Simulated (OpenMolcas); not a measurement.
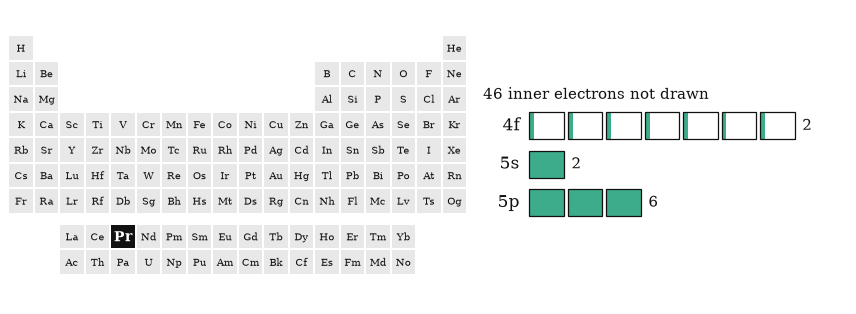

*Left, the place of praseodymium in the periodic table; right, the outer shells of the leading configuration of the lowest level: a box for each of the 2l + 1 orbitals, shaded by the share of the shell that is filled, with the electron count at the right.*

**Multiconfigurational calculation, with input and output: Pr³⁺**

- system: Pr³⁺, among 2 point charges of −1 e at 2.94 Å, linear (D∞h), whose field is part of the energies.
- method: state-averaged SS-CASPT2, IPEA shift 0.25, imaginary shift 0.1 hartree, closed shells 5s 5p correlated, active space 2 electrons in the shell 4f, basis ANO-RCC-VDZP, DKH2 scalar Hamiltonian, spin-orbit coupling by RASSI with atomic mean-field integrals (OpenMolcas)

### Log (extracts)
```
--- CASPT2 ---
Orbital specifications:
      -----------------------

      Symmetry species                           1   2
                                                ag  au
      Frozen orbitals                           14   9
      Inactive orbitals                          1   3
      Active orbitals                            0   7
      Secondary orbitals                        21  13
      Deleted orbitals                           0   0
      Number of basis functions                 36  32
Type of calculation                        SS-CASPT2
      Fock operator                              state-specific
      IPEA shift                                 0.25
      Real shift                                 0.00
      Imaginary shift                            0.10
      The input orbitals will be transformed to quasi-canonical
Reference energy:       -9229.5688669653
      E2 (Non-variational):      -0.2006452002
      Shift correction:          -0.0002005935
      E2 (Variational):          -0.2008457937
      Total energy:           -9229.7697127590
      Residual norm:              0.0000000770
      Reference weight:           0.94292
      Contributions to the CASPT2 correlation energy
      Active & Virtual Only:         -0.0033775558
      One Inactive Excited:          -0.0514391114
      Two Inactive Excited:          -0.1458285330
Reference energy:       -9229.5688669653
      E2 (Non-variational):      -0.2006452002
      Shift correction:          -0.0002005935
      E2 (Variational):          -0.2008457937
      Total energy:           -9229.7697127589
      Residual norm:              0.0000000770
      Reference weight:           0.94292
      Contributions to the CASPT2 correlation energy
      Active & Virtual Only:         -0.0033775558
      One Inactive Excited:          -0.0514391114
      Two Inactive Excited:          -0.1458285330
::    CASPT2 Root  1     Total energy:  -9229.76971276
::    CASPT2 Root  2     Total energy:  -9229.76971276
::    CASPT2 Root  3     Total energy:  -9229.76760348
::    CASPT2 Root  4     Total energy:  -9229.76760348
::    CASPT2 Root  5     Total energy:  -9229.76616944
::    CASPT2 Root  6     Total energy:  -9229.76616942
::    CASPT2 Root  7     Total energy:  -9229.76595089
::    CASPT2 Root  8     Total energy:  -9229.76595068
::    CASPT2 Root  9     Total energy:  -9229.76571461
::    CASPT2 Root 10     Total energy:  -9229.76571462
::    CASPT2 Root 11     Total energy:  -9229.76533636
::    CASPT2 Root 12     Total energy:  -9229.74551299
::    CASPT2 Root 13     Total energy:  -9229.74590933
::    CASPT2 Root 14     Total energy:  -9229.74590934
::    CASPT2 Root 15     Total energy:  -9229.74493312
::    CASPT2 Root 16     Total energy:  -9229.74493247
::    CASPT2 Root 17     Total energy:  -9229.74445565
::    CASPT2 Root 18     Total energy:  -9229.74445566
::    CASPT2 Root 19     Total energy:  -9229.66097628
::    CASPT2 Root 20     Total energy:  -9229.65585683
::    CASPT2 Root 21     Total energy:  -9229.65585683
--- CASPT2 ---
Orbital specifications:
      -----------------------

      Symmetry species                           1   2
                                                ag  au
      Frozen orbitals                           14   9
      Inactive orbitals                          1   3
      Active orbitals                            0   7
      Secondary orbitals                        21  13
      Deleted orbitals                           0   0
      Number of basis functions                 36  32
Type of calculation                        SS-CASPT2
      Fock operator                              state-specific
      IPEA shift                                 0.25
      Real shift                                 0.00
      Imaginary shift                            0.10
      The input orbitals will be transformed to quasi-canonical
Reference energy:       -9229.5362098585
      E2 (Non-variational):      -0.2035054042
      Shift correction:          -0.0006841930
      E2 (Variational):          -0.2041895972
      Total energy:           -9229.7403994558
      Residual norm:              0.0000002243
      Reference weight:           0.93952
      Contributions to the CASPT2 correlation energy
      Active & Virtual Only:         -0.0063183283
      One Inactive Excited:          -0.0512350628
      Two Inactive Excited:          -0.1459520130
Reference energy:       -9229.5362098585
      E2 (Non-variational):      -0.2035054037
      Shift correction:          -0.0006841925
      E2 (Variational):          -0.2041895962
      Total energy:           -9229.7403994547
      Residual norm:              0.0000002243
      Reference weight:           0.93952
      Contributions to the CASPT2 correlation energy
      Active & Virtual Only:         -0.0063183278
      One Inactive Excited:          -0.0512350629
      Two Inactive Excited:          -0.1459520130
::    CASPT2 Root  1     Total energy:  -9229.74039946
::    CASPT2 Root  2     Total energy:  -9229.74039945
::    CASPT2 Root  3     Total energy:  -9229.73603401
::    CASPT2 Root  4     Total energy:  -9229.73603400
::    CASPT2 Root  5     Total energy:  -9229.73619199
::    CASPT2 Root  6     Total energy:  -9229.73619267
::    CASPT2 Root  7     Total energy:  -9229.73869780
::    CASPT2 Root  8     Total energy:  -9229.73869781
::    CASPT2 Root  9     Total energy:  -9229.73747806
::    CASPT2 Root 10     Total energy:  -9229.68681727
::    CASPT2 Root 11     Total energy:  -9229.68636090
::    CASPT2 Root 12     Total energy:  -9229.68636089
::    CASPT2 Root 13     Total energy:  -9229.68366943
::    CASPT2 Root 14     Total energy:  -9229.68366680
::    CASPT2 Root 15     Total energy:  -9229.66170904
::    CASPT2 Root 16     Total energy:  -9229.66170904
::    CASPT2 Root 17     Total energy:  -9229.66235190
::    CASPT2 Root 18     Total energy:  -9229.66235221
::    CASPT2 Root 19     Total energy:  -9229.66081180
::    CASPT2 Root 20     Total energy:  -9229.66081179
::    CASPT2 Root 21     Total energy:  -9229.65893973
::    CASPT2 Root 22     Total energy:  -9229.65893975
::    CASPT2 Root 23     Total energy:  -9229.65646569
::    CASPT2 Root 24     Total energy:  -9229.65646513
::    CASPT2 Root 25     Total energy:  -9229.65364406
::    CASPT2 Root 26     Total energy:  -9229.65364408
::    CASPT2 Root 27     Total energy:  -9229.65413871
```

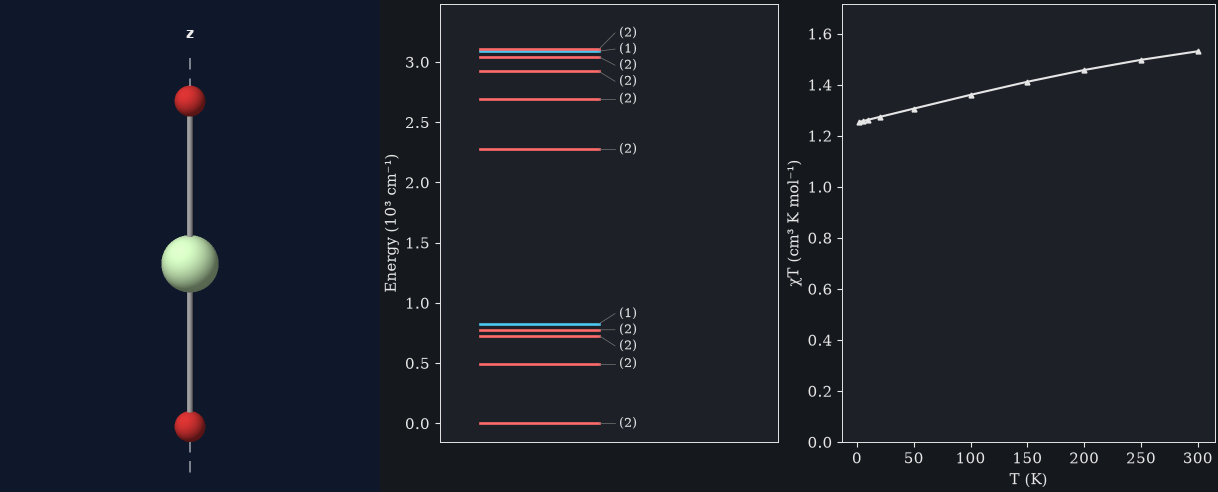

*Pr³⁺ (4f²) among 2 point charges of −1 e at 2.94 Å, arranged as: linear (D∞h), with its levels and susceptibility. Labels give the representation in O, Td, D4 or D3 as the site allows (double group for half-integer spin) where it could be assigned and, in brackets, the degeneracy; spin-free states, where drawn, share the zero of the spin-orbit levels. Powder susceptibility by Van Vleck's formula.*

The ground level is doubly degenerate, 97 % from states of spin multiplicity 3 (of the 28 states of multiplicity 1, 27 enter the spin-orbit step), effective J = 4.01, with |mJ| = 4 the largest share (100 %). Its principal g values are 0.00, 0.00 and 6.33, easy-axis. The next level lies at 496 cm⁻¹. The lowest J multiplet spreads over 827 cm⁻¹. χT is 1.25 cm³ K mol⁻¹ at 2 K and 1.53 at 300 K, an effective moment of 3.50 μB.

### Input file
```
&GATEWAY
Coord
1

Pr 0.0 0.0 0.0
Basis=ANO-RCC-VDZP
Group=XYZ
NoMove
AngMom=0.0 0.0 0.0
AMFI
XField
1 Angstrom 0
0.000000 0.000000 2.940000 -1.000000
&SEWARD
&RASSCF
FileOrb=start.orb
Symmetry=1
Spin=3
nActEl=2 0 0
Inactive=15 12
Ras2=0 7
CIRoot=21 21 1
SDav=21
CIMx=300
Iter=120 100
PrWF=0.3
OrbListing=Nothing
MaxOrb=0
>>> COPY $Project.JobIph JOB001
&RASSCF
FileOrb=start.orb
Symmetry=1
Spin=1
nActEl=2 0 0
Inactive=15 12
Ras2=0 7
CIRoot=28 28 1
SDav=28
CIMx=300
Iter=120 100
PrWF=0.3
OrbListing=Nothing
MaxOrb=0
CIOnly
>>> COPY $Project.JobIph JOB002
&RASSI
NrOfJobIphs=2 21 27
1 2 3 4 5 6 7 8 9 10 11 12 13 14 15 16 17 18 19 20 21
1 2 3 4 5 6 7 8 9 10 11 12 13 14 15 16 17 18 19 20 21 22 23 24 25 26 27
IphNames
JOB001
JOB002
EJob
SpinOrbit
DIPRint=1.0
SOCoupling=1000.0
Subsets=2
Property=9
'ANGMOM' 1 'ANGMOM' 2 'ANGMOM' 3 'MLTPL  1' 1 'MLTPL  1' 2 'MLTPL  1' 3
'AMFI' 1 'AMFI' 2 'AMFI' 3
SOProperty=3
'ANGMOM' 1 'ANGMOM' 2 'ANGMOM' 3
>>> COPY JOB001 $Project.JobIph
&CASPT2
Multistate=21 1 2 3 4 5 6 7 8 9 10 11 12 13 14 15 16 17 18 19 20 21
NoMult
Frozen=14 9
IPEA=0.25
Imaginary=0.1
MaxIter=60
WThr=0.0 0.3 0.05
PrWF=0.5
NoMix
>>> COPY JOB002 $Project.JobIph
&CASPT2
Multistate=27 1 2 3 4 5 6 7 8 9 10 11 12 13 14 15 16 17 18 19 20 21 22
23 24 25 26 27
NoMult
Frozen=14 9
IPEA=0.25
Imaginary=0.1
MaxIter=60
WThr=0.0 0.3 0.05
PrWF=0.5
NoMix
```

The file start.orb holds starting orbitals from an earlier step. A driver script formed the levels outside the program, from RASSI's spin-orbit matrix and the CASPT2 energies (for multi-state variants, the effective Hamiltonian), averaged over the components of each term or state. The log and the time are those of the CASPT2 step.

Run as:
```bash
OMP_NUM_THREADS=1 MOLCAS_MEM=2252 MOLCAS_PROJECT=a pymolcas a.inp > a.log  # once for each step of the input, in one work folder
```

### Results in brief

- outcome: converged
- energy of the lowest spin-free term: −9229.76971 hartree
- energy of the lowest spin-orbit level: −9229.78165 hartree
- CASPT2 correlation energy: −0.2008 hartree
- largest spread among components of a term: 0.6 cm⁻¹
- lowest reference weight: 0.928
- hardware: 1 CPU thread, shared host
- wall time: 16 s

### Remarks

To bear in mind: point charges have no covalency.
